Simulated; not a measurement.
# Fe_Si (Si site 1) in SiC (P6_3mc), charge 0, part 2 of 2

Wanted: the geometry of Fe_Si (Si site 1) at charge 0 in SiC (P6_3mc), and the states that it brings. We take a cell of 96 host atoms with 1 Si taken out and 1 Fe put in.

Plane-wave PAW DFT, PBE; relaxation and single points of a defect supercell.

So far: The structure; Geometry, PBE.

## (2) Geometry, PBE (continued)

Level of this step: plane-wave PAW DFT, PBE; relaxation of all atoms of a defect supercell.

Relaxation path:

```
step  energy less that of the first step (eV)  largest force component (eV/Å)
   1                                   0.0000                          2.0964
   2                                  -2.1155                          1.2036
   3                                  -2.4152                          1.4033
   4                                  -2.9145                          0.1768
   5                                  -2.9251                          0.0897
   6                                  -2.9272                          0.0381
   7                                  -2.9226                          0.1498
   8                                  -2.9275                          0.0396
   9                                  -2.9278                          0.0064
  10                                  -2.9278                          0.0064
```

Relaxation step 7 was tried and not accepted.

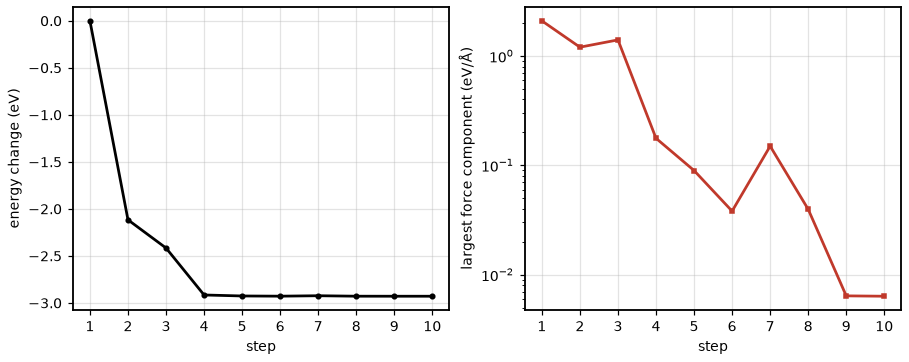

Energy and largest force along the relaxation.

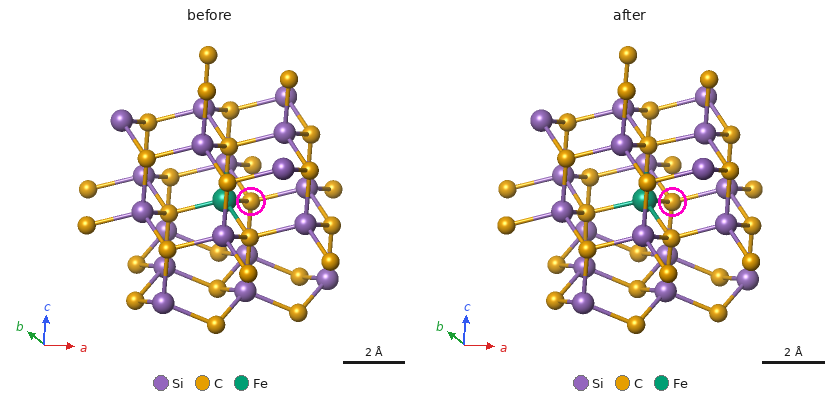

Before and after: the atoms that start within 5 Å of the centre. C92, which moves most, is ringed if it is among them.

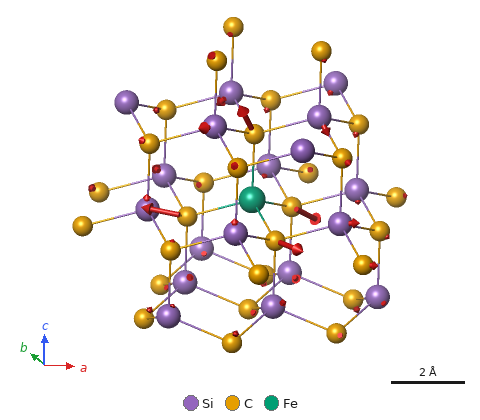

Displacements in the relaxation from the typed sites near the centre, exaggerated, the mean shift taken out; the longest in the cell stands for 0.09 Å.

The atoms that moved most (Å, from the sites as typed, ahead of the random displacement, the mean shift of all atoms taken out):

```
atom      dx      dy      dz  length
 C92   0.000   0.080  -0.045   0.091
 C67   0.077  -0.024   0.004   0.081
 C45  -0.077  -0.024   0.004   0.080
 C88   0.000  -0.040   0.057   0.070
 Si9   0.000  -0.033   0.005   0.033
Si79  -0.017  -0.004  -0.018   0.025
Si80   0.017  -0.004  -0.018   0.025
Si27  -0.021   0.007   0.004   0.022
```

The largest force component ends at 0.0064 eV/Å, within the tolerance of 0.01 eV/Å. The energy fell by 2.93 eV, counted from the randomly displaced start.

Neighbours of Fe73 at the end:

```
atom  distance (Å)
 C88         1.957
 C45         1.967
 C67         1.967
 C92         1.981
Si75         3.092
Si74         3.093
Si80         3.093
Si79         3.093
Si52         3.095
Si30         3.095
 Si2         3.098
 Si3         3.098
Si50         3.115
Si27         3.115
Si77         3.117
 Si9         3.124
```

## (3) Single point

This run also reports how far each state near the gap is spread, and the spin density at the nuclei.

File q0_M4.point/input.yaml:

```yaml
crystal:
  checkpoint: "../q0_M4.relax_smeared.run"
  host: checkpoint
basis:
  ecutwfc: 420
  xc_grid: 2
hamiltonian:
  xc: pbe
kpoints:
  mp_grid: { grid: [1, 1, 1] }
magnetization:
  spin_polarized: true
  initial_magnetization: 4
  spin_locking: { lock_magnetization: hard }
scf:
  occupations: { method: fermi_dirac, width: 0.01 }
  max_iter: 60
output:
  forces: true
  eigenvalues: true
  charged_corrections:
    epsilon: [7.02, 7.02, 7.32]
    static_epsilon: [10.34, 10.34, 11.03]
    defect_position: [0.5, 0.5, 0.499847]
  eigenstates: { localisation: true }
  populations: true
  efg: {}
  band_densities: [{ bands: [v1, v1] }, { bands: [c1, c1] }]
  write_density: true
  write_potential: true
  volumetric_format: npy
checkpoint:
  read: "../q0_M4.relax_smeared.run"
  write: "../q0_M4.point.run"
  compress: false
  write_wavefunctions: false
  write_every: 100000
```

Launch:

```
dft run input.yaml --threads 4 --pin off --max-ram 9420MiB --backend cpu --events-out ev --progress --plain --runs-dir out
```

Numbers of over 12 decimals in the logs are rounded to 6 here.

Output:

```text
[...]
crystal.checkpoint: the structure is that of <dir>, a `relax` run, at its step 10: its result, under pbe at a charge of 0 e; 96 atoms read, 1 with a starting moment; crystal.structure_sha256 for this input is
[...]
Crystal: 96 atoms, lattice volume = 1007.783 Å³
Basis set: ecut = 420 eV, 19671 PW (Γ), exchange–correlation on 144×144×144 points (8 copies of the dense FFT grid, shifted against one another)
Bands: 296, of which v1, the nominal top of the filled ones, is band 198 counted from 1 (197 counted from 0)
Symmetry: 1 space group operations
[...]
k-points: 1
[...]
Starting moments: Σ|m| = 4 μB on 1 of 96 sites; this step starts from the density that it was given
[...]
SCF iter   1: F=—  HF=-46423.728769 eV  |F-HF|=—  |Δ(HF+E_count)|=         —  Δρ=1.35e-6 (↑1.35e-6 ↓1.03e-6)  dr2=2.69e-8  dr2_m=6.67e-9  M=4.000 μB ∫|m|=4.225 μB  β_m=0.30  ethr=2.16e-11  ⟨swp⟩=3.0  Hψ=1380  notcnv=0
[...]
SCF iter   2: F=-46423.728769 eV  HF=-46423.728769 eV  |F-HF|=9.60e-10  |Δ(HF+E_count)|=   1.69e-9  Δρ=9.67e-7 (↑9.67e-7 ↓7.74e-7)  dr2=1.19e-8  dr2_m=3.59e-9  M=4.000 μB ∫|m|=4.225 μB  ethr=6.80e-12  ⟨swp⟩=6.5  Hψ=2473  notcnv=0
SCF 1 converged in 2 iterations: F = -46423.728769 eV  dr2 = 1.19e-8
[...]
SCF converged after 2 iterations
Magnetization: 4.0000 μB (200.0000 up, 196.0000 down)
Absolute magnetization: 4.2289 μB (∫|ρ↑−ρ↓|, with the PAW one-centre terms)
[...]
Per-site moments (μB) at R_I (Å): [(0.000497473, 0.780933), (0.00854425, 0.774510), (0.00854095, 0.774434), [... 93 left out ...]
Free energy (F): -46423.728769 eV
[...]
Internal energy: -46423.728738 eV  (E = F + TS)
E sigma→0 (E₀):  -46423.728753 eV
Entropy (-TS):   -0.000031 eV (-0.000 meV/atom)
Fermi energy:    10.224644 (↑ 10.224644, ↓ 9.916558) eV
[...]
--- Forces (eV/Å), atoms counted from 1 ---
  atom   1  Si    -0.00029804     0.00066999     0.00059933
  atom   2  Si    -0.00160513    -0.00009815     0.00169390
  [... 42 atoms left out ...]
  atom  45  C      0.00296322     0.00330624    -0.00321093
  [... 21 atoms left out ...]
  atom  67  C     -0.00142678     0.00635282    -0.00324106
  [... 5 atoms left out ...]
  atom  73  Fe    -0.00124436    -0.00274937     0.00260232
  atom  74  Si    -0.00221111     0.00171382     0.00286653
  atom  75  Si     0.00053476     0.00128158     0.00353223
  [... 3 atoms left out ...]
  atom  79  Si     0.00204630    -0.00155251     0.00106357
  atom  80  Si    -0.00545035    -0.00223623    -0.00024618
  [... 7 atoms left out ...]
  atom  88  C      0.00193590     0.00038181     0.00014935
  [... 3 atoms left out ...]
  atom  92  C      0.00281421    -0.00410935    -0.00441048
  [... 4 atoms left out ...]
  max |Σ_I F_I| component: 2.26e-5 eV/Å
--- PAW observables at the nuclei: V_zz in 10²¹ V/m², potentials from the cell's mean, atoms counted from 1 ---
  [... 2 lines on atoms farther from the defect left out ...]
  atom   2  Si V_zz =    -0.459389   η = 0.3108   by run symmetry: allowed
            electrostatic potential = -1361.998304 V   contact ρ = 12806.984529 e/Å³   contact ρ_s (e/Å³): all electrons +0.297616, valence +0.297091
  [... 84 lines on atoms farther from the defect left out ...]
  atom  45  C  V_zz =    +0.898738   η = 0.4805   by run symmetry: allowed
[...]
atom  67  C  V_zz =    +0.896496   η = 0.4814   by run symmetry: allowed
[...]
atom  73  Fe V_zz =    +8.613363   η = 0.3125   by run symmetry: allowed
[...]
atom  74  Si V_zz =    -0.618734   η = 0.5220   by run symmetry: allowed
[...]
atom  75  Si V_zz =    -0.617388   η = 0.5229   by run symmetry: allowed
[...]
atom  79  Si V_zz =    +0.978137   η = 0.3921   by run symmetry: allowed
[...]
atom  80  Si V_zz =    +0.982450   η = 0.3951   by run symmetry: allowed
[...]
atom  88  C  V_zz =    +1.591981   η = 0.2035   by run symmetry: allowed
[...]
atom  92  C  V_zz =    +0.646803   η = 0.9248   by run symmetry: allowed
[...]
--- Band table (eV) ---
[...]
--- Löwdin populations: 96 sites ---
  site symbol       q [e]    m [muB]
     0     Si      2.9373    -0.0011
     1     Si      2.9475     0.0203
  [... 42 atoms left out ...]
    44      C      4.9620     0.1418
  [... 21 atoms left out ...]
    66      C      4.9624     0.1424
  [... 5 atoms left out ...]
    72     Fe     14.9329     2.9079
    73     Si      2.9491     0.0186
    74     Si      2.9491     0.0186
  [... 3 atoms left out ...]
    78     Si      2.9669     0.0215
    79     Si      2.9669     0.0214
  [... 7 atoms left out ...]
    87      C      4.8758     0.0010
  [... 3 atoms left out ...]
    91      C      5.0134     0.2332
  [... 4 atoms left out ...]
  spilling = 0.009586 (of n_electrons = 396.000000)
--- Band densities, each state counted as filled ---
  window                                       electrons  max residual (eV)  cut levels
  bands: [v1, v1]                    1.000000 + 1.000000             3.8e-5           0
  bands: [c1, c1]                    1.000000 + 1.000000             3.0e-5           0
```

Wall time 41 s (4 threads of Arm Neoverse N1, shared host); peak memory 1.8 GiB; 2.5 min of CPU time.

States next to the filling edge at the first k-point, on the run's own zero (eigenstates.tsv). The participation number counts the atoms that a state is spread over, of 96; bands count from 0.

```
spin  band  energy (eV)  occupation  participation  largest share on  share
down   190        8.653        1.00           58.5               C20   0.04
down   191        8.802        1.00           56.9               C14   0.03
down   192        8.812        1.00           56.3              Fe73   0.03
down   193        9.284        1.00           67.3               C13   0.02
down   194        9.333        1.00           64.9               C96   0.03
down   195        9.336        1.00           65.3               C47   0.02
down   196       10.493        0.00            1.7              Fe73   0.76
down   197       10.509        0.00            1.7              Fe73   0.76
down   198       11.096        0.00            6.5              Fe73   0.37
down   199       11.121        0.00            6.0              Fe73   0.39
down   200       11.181        0.00            6.0              Fe73   0.38
  up   194        8.810        1.00           45.6               C88   0.05
  up   195        9.220        1.00           63.3              Fe73   0.03
  up   196        9.260        1.00           56.8              Fe73   0.03
  up   197        9.264        1.00           57.2               C96   0.03
  up   198       10.102        1.00            9.7              Fe73   0.23
  up   199       10.137        1.00            8.8              Fe73   0.24
  up   200       10.312        0.00            8.1              Fe73   0.27
  up   201       11.669        0.00           72.6              Si76   0.02
  up   202       11.676        0.00           71.7               Si5   0.02
  up   203       11.774        0.00           87.0               C38   0.02
  up   204       11.901        0.00           85.6              Si81   0.02
```

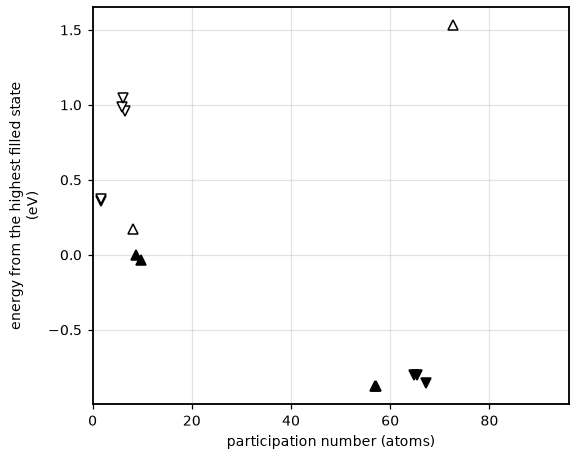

States next to the filling edge at the first k-point: energy against spread. Filled marks are occupied, open marks empty; triangles up and down are the spins.

Under PBE at the zone centre alone, the highest filled state is spin up, spread over 9 of 96 atoms, and the lowest empty one, 0.18 eV above it, is spin up, spread over 8 of 96 atoms.

Löwdin populations of the atoms near the centre, and their excess over far atoms of the same element, which can also hold differences between inequivalent host sites (the log counts sites from 0):

```
atom  distance from the centre (Å)  electrons  excess
Fe73                          0.01     14.933       -
 C88                          1.95      4.876  -0.101
 C45                          1.97      4.962  -0.015
 C67                          1.97      4.962  -0.015
 C92                          1.98      5.013   0.036
Si79                          3.09      2.967   0.023
Si80                          3.09      2.967   0.023
Si74                          3.09      2.949   0.005
```

The largest moments in the atoms' spheres: Fe73 2.64, C92 0.10, C67 0.06, C45 0.06, C68 0.02, C44 0.02 μB.

Contact couplings A = (2/3) μ0 ge μB gN μN ρs / (2S h), for each element's most abundant magnetic isotope:

```
atom  isotope  distance from the centre (Å)  contact spin density (e/Å³)  A (MHz)
 Si2     29Si                          3.10                        0.298     -9.8
 Si3     29Si                          3.10                        0.297     -9.8
Fe73     57Fe                          0.01                        -1.80     -9.6
 Si9     29Si                          3.12                        0.262     -8.6
Si74     29Si                          3.09                        0.257     -8.5
Si75     29Si                          3.10                        0.257     -8.5
Si79     29Si                          3.09                        0.255     -8.4
Si80     29Si                          3.09                        0.255     -8.4
Si27     29Si                          3.11                        0.230     -7.6
Si50     29Si                          3.12                        0.229     -7.5
```

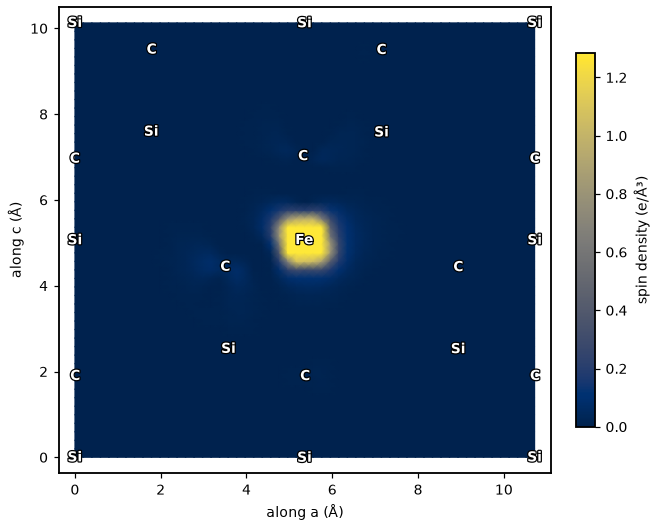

Spin density in the ac plane at fractional y = 0.500, through the centre, with atoms of Si and C and Fe within 0.45 Å of it.

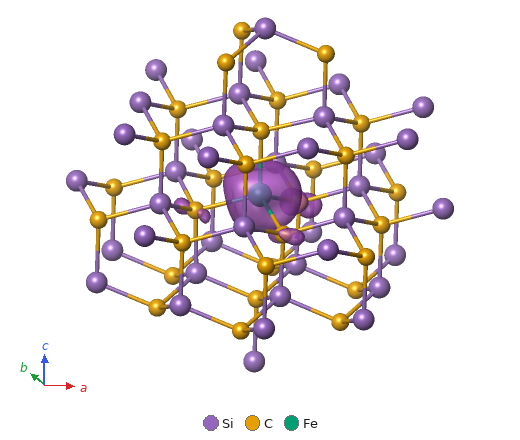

Surface of spin density = 0.055 e/Å³, which holds about 70 % of the integral of its size. Atoms within 5.5 Å of the centre are drawn.

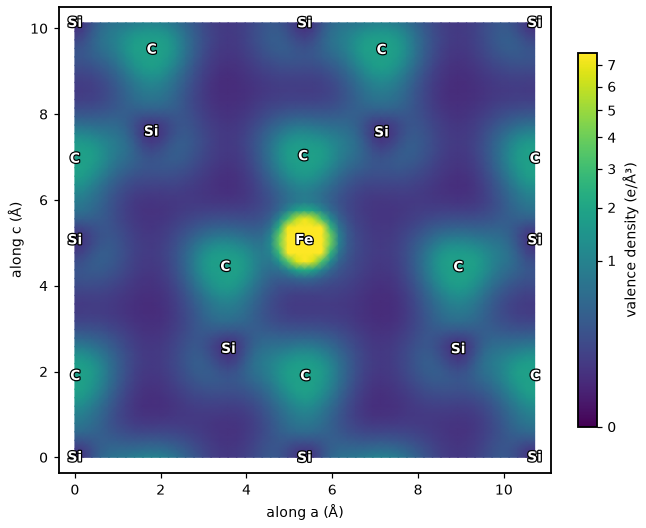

Valence density in the ac plane at fractional y = 0.500, through the centre, with atoms of Si and C and Fe within 0.45 Å of it. It is the smooth field of the valence electrons, not physical close to the nuclei. The colour scale is stretched toward low values.

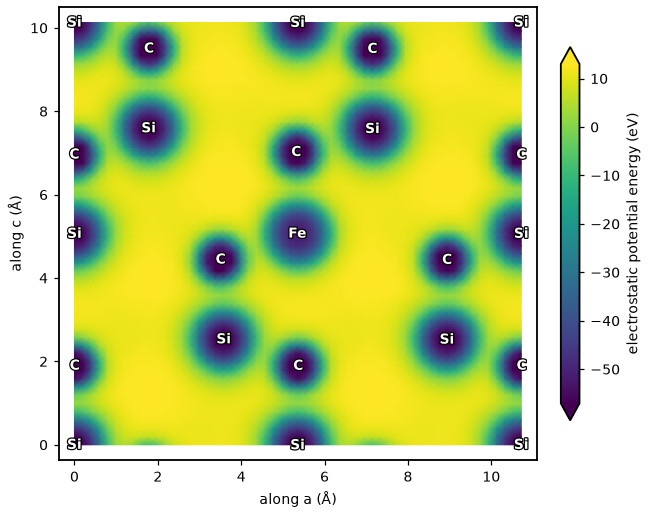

Electrostatic potential energy in the ac plane at fractional y = 0.500, through the centre, with atoms of Si and C and Fe within 0.45 Å of it. With pseudopotentials it is smooth inside the atoms' cores, unlike the true potential.

From the caveats of place-levels on the PBE run of this state at the zone centre alone, each cut to its opening words:

- charge 0 (4 μB): its only k-point is the zone centre, where a defect's energies can be off by tenths of an eV or more
- charge 0 (4 μB): flagged: stability check not made

## (4) Outcome

| Quantity | Value |
| --- | --- |
| charge | 0 |
| total moment | 4.00 μB, locked in the input |
| energy gained in the first finished relaxation of this state as set up | 2.93 eV, from the randomly displaced start |
| largest displacement from the ideal sites | 0.09 Å |
| neighbours of Fe73 | C 1.96, C 1.97, C 1.97, C 1.98, Si 3.09, Si 3.09, Si 3.09, Si 3.09, Si 3.10, Si 3.10, Si 3.10, Si 3.10, Si 3.11, Si 3.12 Å |
| move of Fe73 off its site | 0.00 Å |
| highest filled state at the first k-point | spin up, spread over 9 of 96 atoms |
| lowest empty state at the first k-point | 0.18 eV above it, spin up, spread over 8 of 96 atoms |
| largest moment in an atom's sphere | 2.64 μB on Fe73 |
| largest contact hyperfine coupling | -9.8 MHz (29Si, Si2) |

**Reading.** At charge 0 the cell relaxes by 2.93 eV from its start (a figure that depends in part on that start) in its first finished relaxation; after the last one (PBE) atoms stand up to 0.09 Å from the ideal sites; at the first k-point the highest filled state is spread over 9 of 96 atoms and the lowest empty one lies 0.18 eV above it. place-levels (PBE) holds charge 0 at 4 μB. The energy fell by 2.928 eV from the randomly displaced start; against the sites as typed, C92 ends farthest off, by 0.09 Å, once the mean shift is taken out. What this leaves open: sampling at the zone centre alone can move energies of charged and open-shell states by tenths of an eV or more in cells of this size; PBE makes the gap too small and tends to spread out bound carriers.

[Logs are printed without paths, hosts, clocks, repeated set-up lines and the standing remarks that a program may print on its own settings, such as how far it seeks lower states.]

[Hosts, paths, dates, database ids (printed as entryN), source tags and the programs' standing remarks are cut or masked in the printed files.]

[A defect's name tells the site on which it was built; relaxed atoms can leave that site.]

[For some hosts the program warned that the k-mesh of the response run may be too coarse for force constants and the static dielectric constant; such warnings are not shown here.]
